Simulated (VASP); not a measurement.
# CsH: vacancies and antisites compared, part 3 of 10

Aim: formation energies of the vacancies and antisites of CsH, in the two limits of its composition. The start is a cell from a database of measured crystal structures.

VASP 6.6.1, plane waves and PAW; the level of theory is named at each step.

So far. Step 2 (The host at zero pressure): The run ended after 5 ionic steps, 0.010 eV below its first step, once forces and stress met EDIFFG = -0.02. Step 3 (Relax the host again, on a new basis): The start already met the threshold, so nothing moved. The relaxed cell has a = 6.229 Å (conventional setting).

The database entry behind the starting cell differs from later determinations by our own check (0.1 to 0.3 % short, probably kX units), so it need not match the best structure at ambient conditions.

## (4) The host's dielectric tensor, for the charge correction (continued)

Level of this step: PBEsol; plane waves and PAW (Cs_sv, H) (VASP).

Born effective charge (e), principal values of the symmetric part by kind of site:

```csv
atom,atoms with these values,low,middle,high,mean
Cs1,1,1.14,1.14,1.14,1.14
H2,1,-1.14,-1.14,-1.14,-1.14
```

In full for H2:

```
-1.14  0.00  0.00
 0.00 -1.14  0.00
 0.00  0.00 -1.14
```

Lines of the infrared spectrum (strongest = 100):

```csv
position (cm⁻¹),lines merged,"squared mode dipole, relative"
415,3,100
```

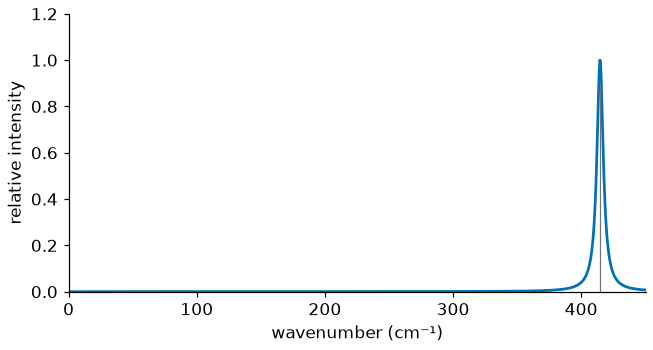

The infrared spectrum, broadened with Lorentzians of width 6 cm⁻¹; bars mark the lines.

The electrons screen with a mean of 3.36 and the ions add 6.15; the sum enters the correction.

## (5) The perfect supercell

System of this step: CsH. The cell holds 54 atoms: 27 Cs and 27 H. Its edges and angles: a = 13.214 Å, b = 13.214 Å, c = 13.214 Å, α = 60.0°, β = 60.0°, γ = 60.0°. It derives from CsH.

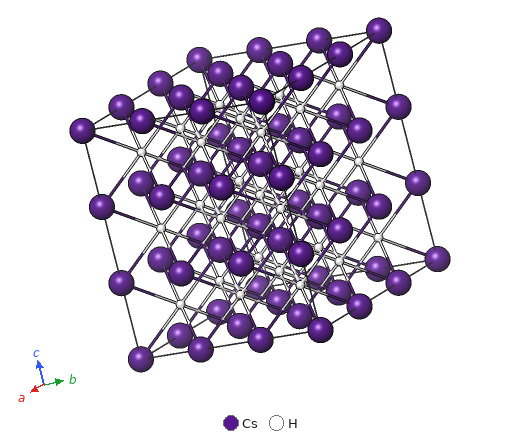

The cell of this step (caesium purple, hydrogen white). Bonds to atoms that aren't drawn are left out. Some periodic images of atoms are drawn too.

The same cell, mesh and cutoff without the defect give the energy to subtract and, in a gapped host, the band edges to count from, so that most errors cancel.

File INCAR:

```
SYSTEM = CsH
PREC = Normal
ENCUT = 300
EDIFF = 1E-05
NELM = 120
ISMEAR = 0
SIGMA = 0.05
LREAL = Auto
ALGO = Fast
GGA = PS
LORBIT = 11
LWAVE = .FALSE.
LCHARG = .FALSE.
NCORE = 8
```

File POSCAR:

```
CsH
1.0
    0.0000000000      9.3435287496      9.3435287496
    9.3435287496      0.0000000000      9.3435287496
    9.3435287496      9.3435287496      0.0000000000
Cs H
27 27
Direct
    0.0000000000      0.0000000000      0.0000000000
    0.0000000000      0.0000000000      0.3333333333
    0.0000000000      0.0000000000      0.6666666667
    0.0000000000      0.3333333333      0.0000000000
    0.0000000000      0.3333333333      0.3333333333
    0.0000000000      0.3333333333      0.6666666667
    0.0000000000      0.6666666667      0.0000000000
    0.0000000000      0.6666666667      0.3333333333
    0.0000000000      0.6666666667      0.6666666667
    0.3333333333      0.0000000000      0.0000000000
    0.3333333333      0.0000000000      0.3333333333
    0.3333333333      0.0000000000      0.6666666667
    0.3333333333      0.3333333333      0.0000000000
    0.3333333333      0.3333333333      0.3333333333
    0.3333333333      0.3333333333      0.6666666667
    0.3333333333      0.6666666667      0.0000000000
    0.3333333333      0.6666666667      0.3333333333
    0.3333333333      0.6666666667      0.6666666667
    0.6666666667      0.0000000000      0.0000000000
    0.6666666667      0.0000000000      0.3333333333
    0.6666666667      0.0000000000      0.6666666667
    0.6666666667      0.3333333333      0.0000000000
    0.6666666667      0.3333333333      0.3333333333
    0.6666666667      0.3333333333      0.6666666667
    0.6666666667      0.6666666667      0.0000000000
    0.6666666667      0.6666666667      0.3333333333
    0.6666666667      0.6666666667      0.6666666667
    0.1666666667      0.1666666667      0.1666666667
    0.1666666667      0.1666666667      0.5000000000
    0.1666666667      0.1666666667      0.8333333333
    0.1666666667      0.5000000000      0.1666666667
    0.1666666667      0.5000000000      0.5000000000
    0.1666666667      0.5000000000      0.8333333333
    0.1666666667      0.8333333333      0.1666666667
    0.1666666667      0.8333333333      0.5000000000
    0.1666666667      0.8333333333      0.8333333333
    0.5000000000      0.1666666667      0.1666666667
    0.5000000000      0.1666666667      0.5000000000
    0.5000000000      0.1666666667      0.8333333333
    0.5000000000      0.5000000000      0.1666666667
    0.5000000000      0.5000000000      0.5000000000
    0.5000000000      0.5000000000      0.8333333333
    0.5000000000      0.8333333333      0.1666666667
    0.5000000000      0.8333333333      0.5000000000
    0.5000000000      0.8333333333      0.8333333333
    0.8333333333      0.1666666667      0.1666666667
    0.8333333333      0.1666666667      0.5000000000
    0.8333333333      0.1666666667      0.8333333333
    0.8333333333      0.5000000000      0.1666666667
    0.8333333333      0.5000000000      0.5000000000
    0.8333333333      0.5000000000      0.8333333333
    0.8333333333      0.8333333333      0.1666666667
    0.8333333333      0.8333333333      0.5000000000
    0.8333333333      0.8333333333      0.8333333333
```

File KPOINTS:

```
Automatic mesh
0
Gamma
1 1 1
0 0 0
```

PAW data sets: Cs_sv and H (PBE family, release 64).

On the command line:

```
> mpirun -np 8 vasp_gam
```

Output:

```text
[banner, memory and clock lines left out]
running    8 mpi-ranks, on    1 nodes
 distrk:  each k-point on    8 cores,    1 groups
 distr:  one band on    8 cores,    1 groups

 POSCAR found type information on POSCAR CsH
 POSCAR found :  2 types and      54 ions
 [... a notice as in an earlier step ...]

 [... a notice as in an earlier step ...]

 LDA part: xc-table for (Slater+PW92), standard interpolation
 POSCAR, INCAR and KPOINTS ok, starting setup
 FFT: planning ... GRIDC
 FFT: planning ... GRID_SOFT
 FFT: planning ... GRID
 WAVECAR not read
 entering main loop
       N       E                     dE             d eps       ncg     rms          rms(c)
DAV:   1     0.225389748377E+04    0.22539E+04   -0.87961E+04   334   0.937E+02
DAV:   2     0.176270906374E+03   -0.20776E+04   -0.20238E+04   460   0.221E+02
DAV:   3    -0.135146026717E+03   -0.31142E+03   -0.31064E+03   372   0.940E+01
DAV:   4    -0.143767625512E+03   -0.86216E+01   -0.86101E+01   364   0.185E+01
DAV:   5    -0.143855795166E+03   -0.88170E-01   -0.88153E-01   369   0.193E+00    0.178E+01
RMM:   6    -0.127157850493E+03    0.16698E+02   -0.21123E+01   329   0.456E+00    0.808E+00
RMM:   7    -0.124174973872E+03    0.29829E+01   -0.34755E+01   402   0.542E+00    0.415E+00
RMM:   8    -0.125405091430E+03   -0.12301E+01   -0.73465E+00   353   0.307E+00    0.435E+00
RMM:   9    -0.124313466729E+03    0.10916E+01   -0.26529E+00   376   0.166E+00    0.905E-01
RMM:  10    -0.124321907693E+03   -0.84410E-02   -0.13762E-01   401   0.471E-01    0.561E-01
RMM:  11    -0.124319849284E+03    0.20584E-02   -0.61806E-02   380   0.296E-01    0.127E-01
RMM:  12    -0.124322376823E+03   -0.25275E-02   -0.18004E-02   378   0.157E-01    0.158E-01
RMM:  13    -0.124322180853E+03    0.19597E-03   -0.13176E-03   400   0.567E-02    0.129E-01
RMM:  14    -0.124321442596E+03    0.73826E-03   -0.21754E-03   396   0.567E-02    0.298E-02
RMM:  15    -0.124321452144E+03   -0.95483E-05   -0.10058E-04   344   0.200E-02    0.226E-02
RMM:  16    -0.124321447927E+03    0.42175E-05   -0.38044E-05   281   0.774E-03
   1 F= -.12432145E+03 E0= -.12432145E+03  d E =-.234958E-17
```

The job ended after 6.6 s (8 MPI ranks of AMD EPYC 9R45, shared host; peak memory 1.1 GiB; 47 s of CPU time).

Parts of OUTCAR (step 5):

```text
   k-points           NKPTS =      1   k-points in BZ     NKDIM =      1   number of bands    NBANDS=    163

   ENCUT  =  300.0 eV  22.05 Ry    4.70 a.u.  18.66 18.66 18.66*2*pi/ulx,y,z

   NELECT =     270.0000    total number of electrons

 E-fermi :   0.1396

 k-point     1 :       0.0000    0.0000    0.0000
  band No.  band energies     occupation
    ...
    131      -0.1731      2.00000
    132      -0.1731      2.00000
    133      -0.1731      2.00000
    134      -0.1731      2.00000
    135      -0.1731      2.00000
    136       3.1644      0.00000
    137       3.1644      0.00000
    138       3.1644      0.00000
    139       3.1644      0.00000
    140       3.1644      0.00000
    ...

  Total       -3.8047896     -3.8047896     -3.8047896     -0.0000000     -0.0000000     -0.0000000
  in kB       -3.7366158     -3.7366158     -3.7366158     -0.0000000     -0.0000000     -0.0000000
  external PRESSURE =      -3.7366158 kB  Pullay stress =       0.0000000 kB

 POSITION                                       TOTAL-FORCE (eV/Angst)
 -----------------------------------------------------------------------------------
      0.00000      0.00000      0.00000        -0.000000      0.000000      0.000000
      3.11451      3.11451      0.00000         0.000000     -0.000000      0.000000
      6.22902      6.22902      0.00000         0.000000     -0.000000      0.000000
      3.11451      0.00000      3.11451         0.000000      0.000000      0.000000
      6.22902      3.11451      3.11451        -0.000000      0.000000     -0.000000
      9.34353      6.22902      3.11451         0.000000      0.000000     -0.000000
      6.22902      0.00000      6.22902        -0.000000     -0.000000      0.000000
      9.34353      3.11451      6.22902         0.000000      0.000000     -0.000000
     12.45804      6.22902      6.22902        -0.000000     -0.000000      0.000000
      0.00000      3.11451      3.11451         0.000000      0.000000     -0.000000
      3.11451      6.22902      3.11451        -0.000000      0.000000      0.000000
      6.22902      9.34353      3.11451         0.000000      0.000000      0.000000
      3.11451      3.11451      6.22902         0.000000     -0.000000      0.000000
      6.22902      6.22902      6.22902         0.000000     -0.000000      0.000000
      9.34353      9.34353      6.22902        -0.000000     -0.000000      0.000000
      6.22902      3.11451      9.34353        -0.000000      0.000000      0.000000
      9.34353      6.22902      9.34353         0.000000     -0.000000     -0.000000
     12.45804      9.34353      9.34353        -0.000000      0.000000      0.000000
      0.00000      6.22902      6.22902         0.000000      0.000000     -0.000000
      3.11451      9.34353      6.22902        -0.000000     -0.000000     -0.000000
      6.22902     12.45804      6.22902         0.000000      0.000000     -0.000000
      3.11451      6.22902      9.34353         0.000000     -0.000000      0.000000
      6.22902      9.34353      9.34353        -0.000000     -0.000000      0.000000
      9.34353     12.45804      9.34353         0.000000     -0.000000     -0.000000
[...]
-----------------------------------------------------------------------------------
    total drift:                               -0.000000     -0.000000      0.000000

  FREE ENERGIE OF THE ION-ELECTRON SYSTEM (eV)
  ---------------------------------------------------
  free  energy   TOTEN  =      -124.3214479268 eV

  energy  without entropy=     -124.3214479268  energy(sigma->0) =     -124.32144793

[... 1 part as in an earlier step ...]

[... 9 further parts left out ...]
```

A gap read on the k-mesh alone can miss the band edges.

Numbers from this step:

* electronic cycles: 16
* electrons: 270
* free energy (TOTEN): -124.3214 eV
* Fermi energy: 0.1396 eV
* gap on the k-mesh: 3.337 eV

No direct gap is given, since this cell folds other wave vectors onto the zone centre.

The perfect cell has a gap of 3.34 eV on this mesh, with its valence-band top at -0.173 eV, and charged states follow.

## (6) Reference Cs

This step: PBEsol; plane waves and PAW (Cs_sv) (VASP 6.6.1).

System of this step: Cs. It takes space group Im-3m (No. 229, cubic). Conventional cell: a = 6.050 Å, b = 6.050 Å, c = 6.050 Å, α = 90.00°, β = 90.00°, γ = 90.00°.

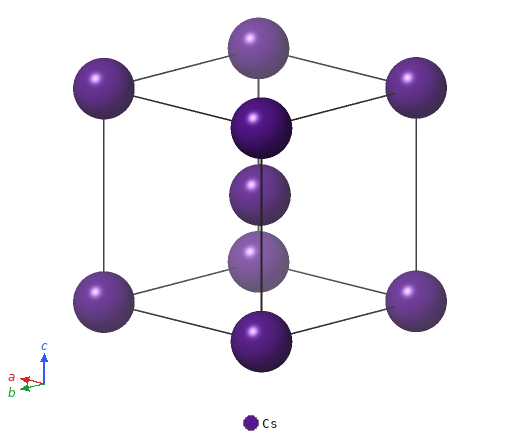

The cell of this step (caesium purple). Some periodic images of atoms are drawn too.

The reference for Cs is its crystal, relaxed at the cutoff of the large cell.

File INCAR:

```
SYSTEM = Cs
PREC = Normal
ENCUT = 300
EDIFF = 1E-05
NELM = 120
ISMEAR = 1
SIGMA = 0.1
LREAL = Auto
ALGO = Fast
GGA = PS
NBANDS = 10
LORBIT = 11
LWAVE = .FALSE.
LCHARG = .FALSE.
KPAR = 8
IBRION = 2
NSW = 25
ISIF = 3
EDIFFG = -0.02
POTIM = 0.4
```

File POSCAR:

```
Cs
1.0
   -3.0250000000      3.0250000000      3.0250000000
    3.0250000000     -3.0250000000      3.0250000000
    3.0250000000      3.0250000000     -3.0250000000
Cs
1
Direct
    0.0000000000      0.0000000000      0.0000000000
```

File KPOINTS:

```
Automatic mesh
0
Gamma
6 6 6
0 0 0
```

PAW data sets: Cs_sv (PBE family, release 64).

On the command line:

```
> mpirun -np 8 vasp_std
```

Output:

```text
[banner, memory and clock lines left out]
running    8 mpi-ranks, on    1 nodes
 distrk:  each k-point on    1 cores,    8 groups
 distr:  one band on    1 cores,    1 groups

 POSCAR found type information on POSCAR Cs
 POSCAR found :  1 types and       1 ions
 [... a notice as in an earlier step ...]

|                                                                             |
|               ----> ADVICE to this user running VASP <----                  |
|                                                                             |
|     You have a (more or less) 'small supercell' and for smaller cells       |
|     it is recommended to use the reciprocal-space projection scheme!        |
|     The real-space optimization is not efficient for small cells and it     |
|     is also less accurate ...                                               |
|     Therefore, set LREAL=.FALSE. in the INCAR file.                         |
|                                                                             |

 [... a notice as in an earlier step ...]

 LDA part: xc-table for (Slater+PW92), standard interpolation
 POSCAR, INCAR and KPOINTS ok, starting setup
 FFT: planning ... GRIDC
 FFT: planning ... GRID_SOFT
 FFT: planning ... GRID
 WAVECAR not read
 entering main loop
       N       E                     dE             d eps       ncg     rms          rms(c)
DAV:   1     0.434412262214E+02    0.43441E+02   -0.23407E+03   320   0.431E+02
DAV:   2     0.282633272190E+01   -0.40615E+02   -0.39617E+02   386   0.914E+01
DAV:   3    -0.884220128112E+00   -0.37106E+01   -0.36974E+01   372   0.332E+01
DAV:   4    -0.927723255913E+00   -0.43503E-01   -0.43491E-01   442   0.442E+00
DAV:   5    -0.927919542237E+00   -0.19629E-03   -0.19628E-03   392   0.262E-01    0.134E-01
RMM:   6    -0.927832707271E+00    0.86835E-04   -0.84091E-04   320   0.153E-01    0.897E-02
RMM:   7    -0.928227490435E+00   -0.39478E-03   -0.31626E-03   320   0.289E-01    0.346E-02
RMM:   8    -0.928270683043E+00   -0.43193E-04   -0.13453E-04   331   0.705E-02    0.378E-03
RMM:   9    -0.928273386742E+00   -0.27037E-05   -0.32942E-05   290   0.268E-02
   1 F= -.92827339E+00 E0= -.92622390E+00  d E =-.928273E+00
 curvature:   0.00 expect dE= 0.000E+00 dE for cont linesearch  0.000E+00
 trial: gam= 0.00000 g(F)=  0.821E-64 g(S)=  0.166E-03 ort = 0.000E+00 (trialstep = 0.100E+01)
 search vector abs. value=  0.166E-03
 bond charge predicted
       N       E                     dE             d eps       ncg     rms          rms(c)
DAV:   1    -0.929562766306E+00   -0.12921E-02   -0.23217E-02   358   0.803E-01    0.136E-01
RMM:   2    -0.928712791047E+00    0.84998E-03   -0.88128E-04   329   0.158E-01    0.653E-02
RMM:   3    -0.928451026851E+00    0.26176E-03   -0.11484E-03   329   0.180E-01    0.136E-02
RMM:   4    -0.928454472131E+00   -0.34453E-05   -0.44908E-05   311   0.482E-02
   2 F= -.92845447E+00 E0= -.92640574E+00  d E =-.181085E-03
 ZBRENT: can't locate minimum, use default step
 trial-energy change:   -0.000181  1 .order   -0.000198   -0.000166   -0.000230
 step:   4.0000(harm=  4.0000)  dis= 0.00000  next Energy=    -0.929451 (dE=-0.118E-02)
 bond charge predicted
       N       E                     dE             d eps       ncg     rms          rms(c)
DAV:   1    -0.938673549428E+00   -0.10223E-01   -0.20734E-01   320   0.241E+00    0.405E-01
RMM:   2    -0.931113813551E+00    0.75597E-02   -0.78648E-03   330   0.472E-01    0.194E-01
RMM:   3    -0.928787298875E+00    0.23265E-02   -0.99946E-03   330   0.536E-01    0.412E-02
RMM:   4    -0.928821495920E+00   -0.34197E-04   -0.40944E-04   327   0.146E-01    0.190E-02
RMM:   5    -0.928830032359E+00   -0.85364E-05   -0.94961E-05   298   0.601E-02
   3 F= -.92883003E+00 E0= -.92678623E+00  d E =-.556646E-03
 curvature:  -3.07 expect dE=-0.463E-04 dE for cont linesearch -0.463E-04
 trial: gam=-0.21047 g(F)=  0.420E-62 g(S)=  0.151E-04 ort = 0.501E-04 (trialstep = 0.160E+01)
 search vector abs. value=  0.137E-05
 reached required accuracy - stopping structural energy minimisation
```

The job ended after 1.6 s (8 MPI ranks; peak memory 0.91 GiB; 9 s of CPU time).

From OUTCAR (step 6):

```text
   k-points           NKPTS =     16   k-points in BZ     NKDIM =     16   number of bands    NBANDS=     10

   ENCUT  =  300.0 eV  22.05 Ry    4.70 a.u.   7.40  7.40  7.40*2*pi/ulx,y,z

   NELECT =       9.0000    total number of electrons

 E-fermi :   0.5204

 k-point     1 :       0.0000    0.0000    0.0000
  band No.  band energies     occupation
      1     -23.3004      2.00000
      2     -10.0123      2.00000
      3     -10.0123      2.00000
      4     -10.0123      2.00000
      5      -1.2294      2.00000
      6       3.0437      0.00000
      7       3.0437      0.00000
      8       3.0437      0.00000
      9       3.9596      0.00000
     10       3.9596      0.00000

  Total       -0.0114119     -0.0114119     -0.0114119      0.0000000      0.0000000      0.0000000
  in kB       -0.1680645     -0.1680645     -0.1680645      0.0000000      0.0000000      0.0000000
  external PRESSURE =      -0.1680645 kB  Pullay stress =       0.0000000 kB

 POSITION                                       TOTAL-FORCE (eV/Angst)
 -----------------------------------------------------------------------------------
      0.00000      0.00000      0.00000        -0.000000      0.000000      0.000000
 -----------------------------------------------------------------------------------
    total drift:                               -0.000000     -0.000000      0.000000

  FREE ENERGIE OF THE ION-ELECTRON SYSTEM (eV)
  ---------------------------------------------------
  free  energy   TOTEN  =        -0.9288300324 eV

  energy  without entropy=       -0.9226986356  energy(sigma->0) =       -0.92678623

[... 2 parts as in an earlier step ...]

[... 14 further parts left out ...]
```

CONTCAR:

```
Cs
   1.00000000000000
    -3.0073050720453276    3.0073050720453276    3.0073050720453276
     3.0073050720453276   -3.0073050720453276    3.0073050720453276
     3.0073050720453276    3.0073050720453276   -3.0073050720453276
  Cs
     1
Direct
     0.0000000000000000    0.0000000000000000    0.0000000000000000
```

This run has no spin polarisation. Its electron count is odd, so without a moment it is a metal by construction. The k-mesh is coarse for a metal.

Step by step:

```csv
step,energy less that of the first step (eV),largest force (eV/Å),pressure (GPa),volume (Å³)
1,0.0000,0.0000,-0.05,110.72
2,-0.0002,0.0000,-0.08,110.24
3,-0.0006,0.0000,-0.02,108.79
```

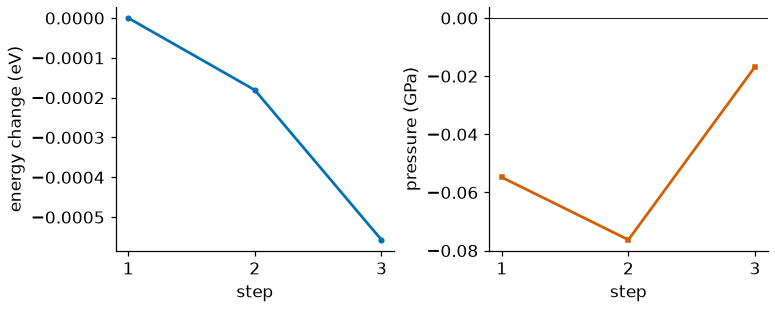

Energy and pressure along the relaxation.

```csv
"conventional cell, symmetrised",before,after,change
a (Å),6.050,6.015,-0.6 %
b (Å),6.050,6.015,-0.6 %
c (Å),6.050,6.015,-0.6 %
volume (Å³/atom),110.72,108.79,-1.7 %
```

The relaxed structure:

```xyz
1
Lattice="-3.0073 3.0073 3.0073 3.0073 -3.0073 3.0073 3.0073 3.0073 -3.0073" Properties=species:S:1:pos:R:3 pbc="T T T"
Cs    0.0000    0.0000    0.0000
```

This step gave:

```
electronic cycles       : 18
electrons               : 9
free energy (TOTEN)     : -0.9288 eV
energy at zero smearing : -0.9268 eV
Fermi energy            : 0.5204 eV
metallic                : yes
```

The run ended after 3 ionic steps, 0.001 eV below its first step, once forces and stress met EDIFFG = -0.02.

Energy at zero smearing: -0.92679 eV.

(Part 3 of 10 ends here.)

[Lines on the potential files, build, host, timing and source positions are cut from VASP's logs without a mark.]

[Logs are printed without paths, hosts, clocks, repeated set-up lines and the standing remarks that a program may print on its own settings, such as how far it seeks lower states.]

[Hosts, paths, dates, database ids (printed as entryN), source tags and the programs' standing remarks are cut or masked in the printed files.]

[Runs that stopped without an error message from VASP are left out.]

[In band tables of VASP the shares of atoms and orbitals are scaled to a sum of 1 inside the atoms' spheres.]
